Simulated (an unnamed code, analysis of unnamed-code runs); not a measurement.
# Zn_i (4-fold void) in Li2ZnCl4 (Fd-3m), charge 0, part 2 of 2

Aim: the structure, spin and electronic states of Zn_i (4-fold void) in Li2ZnCl4 (Fd-3m) with charge 0. The model is a cell of 56 host atoms with 1 Zn put in.

unnamed code; plane-wave PAW DFT, PBEsol; relaxation and single points of a defect supercell.

So far: Starting point; Relaxation, PBEsol.

### 3. Single point on the relaxed structure

Level of this step: plane-wave PAW DFT, PBEsol; single point of a neutral defect supercell on the structure relaxed with PBEsol; PAW set soft_1 (unnamed code).

This run also reports how far each state near the gap is spread.

File q0.point/input.yaml:

```yaml
crystal:
  checkpoint: "../q0.relax_smeared.run"
  host: checkpoint
basis:
  ecutwfc: 420
  xc_grid: 2
hamiltonian:
  xc: pbesol
  pseudopotentials: { kind: paw, paw: { folder: soft_1 }, xc_functional: pbe }
kpoints:
  mp_grid: { grid: [1, 1, 1] }
scf:
  occupations: { method: fermi_dirac, width: 0.01 }
  max_iter: 60
output:
  forces: true
  eigenvalues: true
  charged_corrections:
    epsilon: 3.24
    static_epsilon: 8.04
    defect_position: [0.125, 0.408707, 0.341293]
  eigenstates: { localisation: true }
  populations: true
  band_densities: [{ bands: [v1, v1] }, { bands: [c1, c1] }]
  write_density: true
  write_potential: true
  volumetric_format: npy
checkpoint:
  read: "../q0.relax_smeared.run"
  write: "../q0.point.run"
  compress: false
  write_wavefunctions: false
  write_every: 100000
```

Command:

```bash
dft run input.yaml --threads 4 --pin off --max-ram 7536MiB --backend cpu --events-out ev --progress --plain --runs-dir out
```

Numbers of over 12 decimals in the logs are rounded to 6 here.

The program printed:

```text
[...]
crystal.checkpoint: the structure is that of <dir>, a `relax` run, at its step 12: its result, under pbesol at a charge of 0 e; 57 atoms read, 0 with a starting moment; crystal.structure_sha256 for this input is
[...]
Crystal: 57 atoms, lattice volume = 1071.315 Å³
Basis set: ecut = 420 eV, 20863 PW (Γ), exchange–correlation on 144×144×144 points (8 copies of the dense FFT grid, shifted against one another)
Bands: 247, of which v1, the nominal top of the filled ones, is band 190 counted from 1 (189 counted from 0)
Symmetry: 1 space group operations
[...]
k-points: 1
[...]
Stability of the state it starts from, as read at its close in the unpolarized treatment: not read negative (Ritz values of 1 − χ₀K, real part plus size of imaginary part, from 1.1 to 1.5, by its mixing steps under no symmetry)
[...]
SCF iter   1: F=—  HF=-66804.848629 eV  |F-HF|=—  |Δ(HF+E_count)|=         —  Δρ=1.57e-6  dr2=3.64e-8  ethr=3.03e-11  ⟨swp⟩=5.0  Hψ=605  notcnv=0
[...]
SCF iter   2: F=-66804.848629 eV  HF=-66804.848629 eV  |F-HF|=6.14e-9  |Δ(HF+E_count)|=   1.15e-8  Δρ=1.00e-6  dr2=1.65e-8  ethr=9.58e-12  ⟨swp⟩=8.0  Hψ=1279  notcnv=0
SCF 1 converged in 2 iterations: F = -66804.848629 eV  dr2 = 1.65e-8
[...]
SCF converged after 2 iterations
Free energy (F): -66804.848629 eV
[...]
Internal energy: -66804.848629 eV  (E = F + TS)
E sigma→0 (E₀):  -66804.848629 eV
Fermi energy:    5.648378 eV
[...]
--- Forces (eV/Å), atoms counted from 1 ---
  atom   1  Li    -0.00052726     0.00070031     0.00033824
  atom   2  Li    -0.00135958    -0.00193266     0.00036261
  atom   3  Li     0.00012577     0.00064409     0.00070367
  [... 14 atoms left out ...]
  atom  18  Zn    -0.00781453     0.00305384     0.00715855
  [... 2 atoms left out ...]
  atom  21  Zn    -0.00169254    -0.00034030     0.00099538
  [... 9 atoms left out ...]
  atom  31  Cl    -0.00168787    -0.00102312    -0.00239921
  [... 1 atom left out ...]
  atom  33  Cl     0.00090760    -0.00101938    -0.00041189
  [... 7 atoms left out ...]
  atom  41  Cl     0.00246194    -0.00142972     0.00261138
  [... 4 atoms left out ...]
  atom  46  Cl     0.00239068     0.00197216    -0.00274167
  [... 2 atoms left out ...]
  atom  49  Cl     0.00013621    -0.00187441    -0.00352484
  [... 3 atoms left out ...]
  atom  53  Cl     0.00095949     0.00117067    -0.00114367
  [... 3 atoms left out ...]
  atom  57  Zn     0.00643230    -0.00387463    -0.00524329
  max |Σ_I F_I| component: 6.42e-5 eV/Å
--- Band table (eV) ---
[...]
--- Löwdin populations: 57 sites ---
  site symbol       q [e]
     0     Li      2.3534
     1     Li      2.3480
     2     Li      2.3534
  [... 14 atoms left out ...]
    17     Zn     11.0171
  [... 2 atoms left out ...]
    20     Zn     10.6150
  [... 9 atoms left out ...]
    30     Cl      7.6381
  [... 1 atom left out ...]
    32     Cl      7.5887
  [... 7 atoms left out ...]
    40     Cl      7.6380
  [... 4 atoms left out ...]
    45     Cl      7.6276
  [... 2 atoms left out ...]
    48     Cl      7.5886
  [... 3 atoms left out ...]
    52     Cl      7.5795
  [... 3 atoms left out ...]
    56     Zn     11.1864
  spilling = 0.007151 (of n_electrons = 380.000000)
--- Band densities, each state counted as filled ---
  window                                       electrons  max residual (eV)  cut levels
  bands: [v1, v1]                               2.000000             2.2e-9           0
  bands: [c1, c1]                               2.000000             1.7e-5           0
```

Wall time 5.5 s (4 threads of Arm Neoverse V1, shared host); peak memory 1.1 GiB.

States next to the filling edge at the first k-point, on the run's own zero (eigenstates.tsv). The participation number counts the atoms that a state is spread over, of 57; bands count from 0.

```tsv
spin	band	energy (eV)	occupation	participation	largest share on	share
both	184	2.222	2.00	21.4	Cl46	0.11
both	185	2.293	2.00	14.9	Cl31	0.16
both	186	2.338	2.00	30.2	Cl48	0.07
both	187	2.407	2.00	22.2	Cl45	0.10
both	188	2.504	2.00	21.3	Cl46	0.11
both	189	4.766	2.00	6.1	Zn57	0.29
both	190	6.531	0.00	19.1	Zn21	0.12
both	191	7.160	0.00	20.7	Zn17	0.09
both	192	7.897	0.00	13.6	Zn18	0.17
both	193	8.047	0.00	7.8	Zn21	0.31
both	194	8.204	0.00	11.8	Zn23	0.23
```

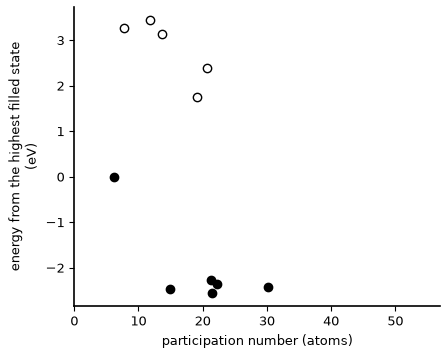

States next to the filling edge at the first k-point: energy against spread. Filled marks are occupied, open marks empty.

Under PBEsol at the zone centre alone, the highest filled state is spread over 6 of 57 atoms, and the lowest empty one, 1.76 eV above it, is spread over 19 of 57 atoms.

Valence electrons by atom (Löwdin), nearest atoms first, with the excess over far atoms of the same element, which can also hold differences between inequivalent host sites (the log counts sites from 0):

```tsv
atom	distance from the centre (Å)	electrons	excess
Zn57	0.62	11.186	0.573
Cl49	2.14	7.589	-0.008
Zn18	2.39	11.017	0.404
Cl33	2.50	7.589	-0.008
Zn21	2.52	10.615	0.002
Cl46	2.84	7.628	0.031
Cl53	2.92	7.580	-0.017
Cl31	3.02	7.638	0.041
```

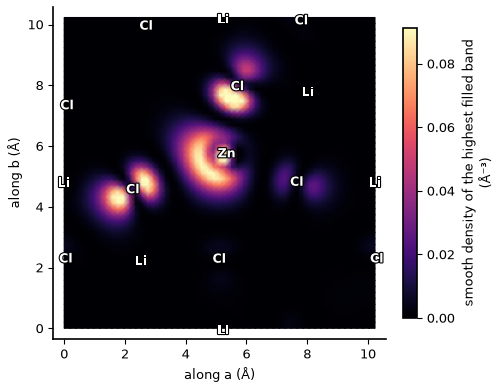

Smooth density of the highest filled band in the ab plane at fractional z = 0.341, through the centre, with atoms of Li and Cl and Zn within 0.45 Å of it.

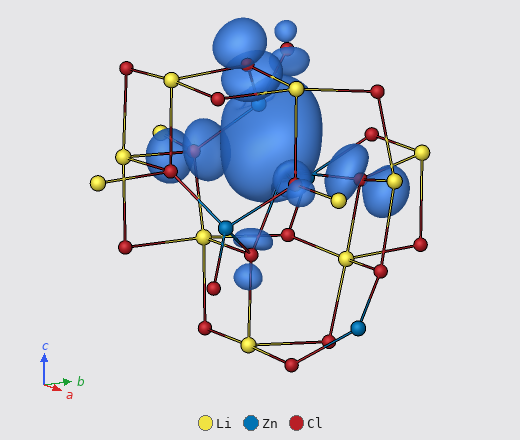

Surface of smooth density of the highest filled band = 0.017 Å⁻³, which holds about 70 % of the integral of its size. Atoms within 5.5 Å of the centre are drawn.

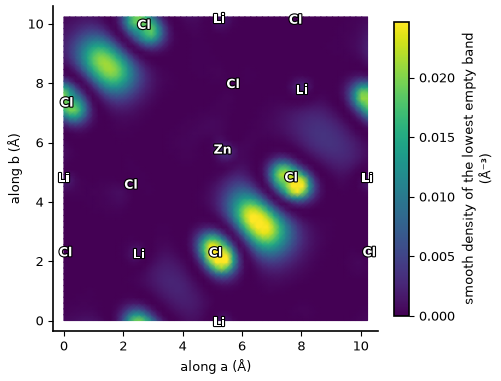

Smooth density of the lowest empty band in the ab plane at fractional z = 0.341, through the centre, with atoms of Li and Cl and Zn within 0.45 Å of it.

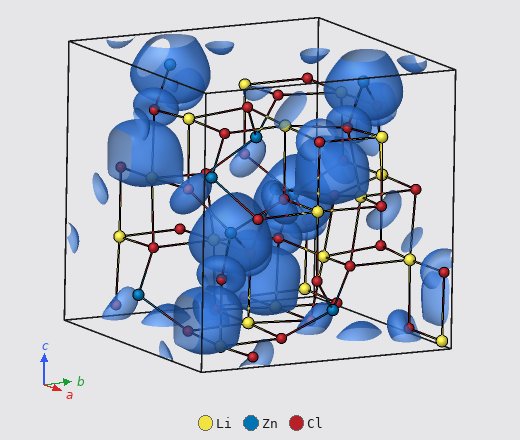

Surface of smooth density of the lowest empty band = 0.0064 Å⁻³, which holds about 70 % of the integral of its size.

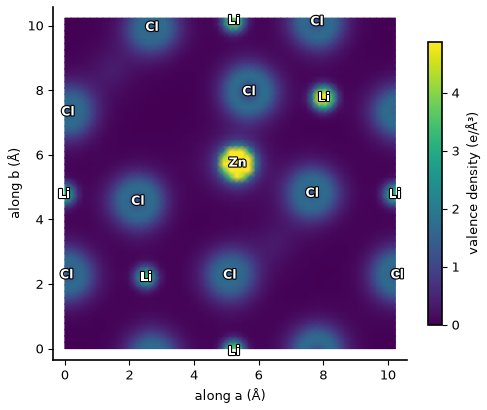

Valence density in the ab plane at fractional z = 0.341, through the centre, with atoms of Li and Cl and Zn within 0.45 Å of it. It is the smooth field of the valence electrons, not physical close to the nuclei.

### 4. Summary of results

```
charge                                                                 : 0
total moment                                                           : none, the run has no spin polarisation
energy gained in the first finished relaxation of this state as set up : 2.38 eV, from the start as set up
largest displacement from the places given at the start                : 0.85 Å
neighbours of Zn57                                                     : Zn 2.25, Cl 2.28, Cl 2.49, Cl 2.50, Zn 2.99, Cl 3.30, Cl 3.30, Li 3.34, Li 3.35 Å
highest filled state at the first k-point                              : spread over 6 of 57 atoms
lowest empty state at the first k-point                                : 1.76 eV above it, spread over 19 of 57 atoms
```

At charge 0 the cell relaxes by 2.38 eV from its start (a figure that depends in part on that start) in its first finished relaxation; after the last one (PBEsol) atoms stand up to 0.85 Å from the places given at the start; at the first k-point the highest filled state is spread over 6 of 57 atoms and the lowest empty one lies 1.76 eV above it. The energy fell by 2.381 eV from the randomly displaced start; against the sites as typed, Cl46 ends farthest off, by 0.85 Å, once the mean shift is taken out. Zn57 ends 0.62 Å from where it was put, so the defect's name tells the start alone. Keep in mind: sampling at the zone centre alone can move energies of charged and open-shell states by tenths of an eV or more in cells of this size; PBEsol makes the gap too small and tends to spread out bound carriers.

[Logs are printed without paths, hosts, clocks, repeated set-up lines and the standing remarks that a program may print on its own settings, such as how far it seeks lower states.]

[Hosts, paths, dates, database ids (printed as entryN), source tags and the programs' standing remarks are cut or masked in the printed files.]

[A defect's name tells the site on which it was built; relaxed atoms can leave that site.]

[For some hosts the program warned that the k-mesh of the response run may be too coarse for force constants and the static dielectric constant; such warnings are not shown here.]
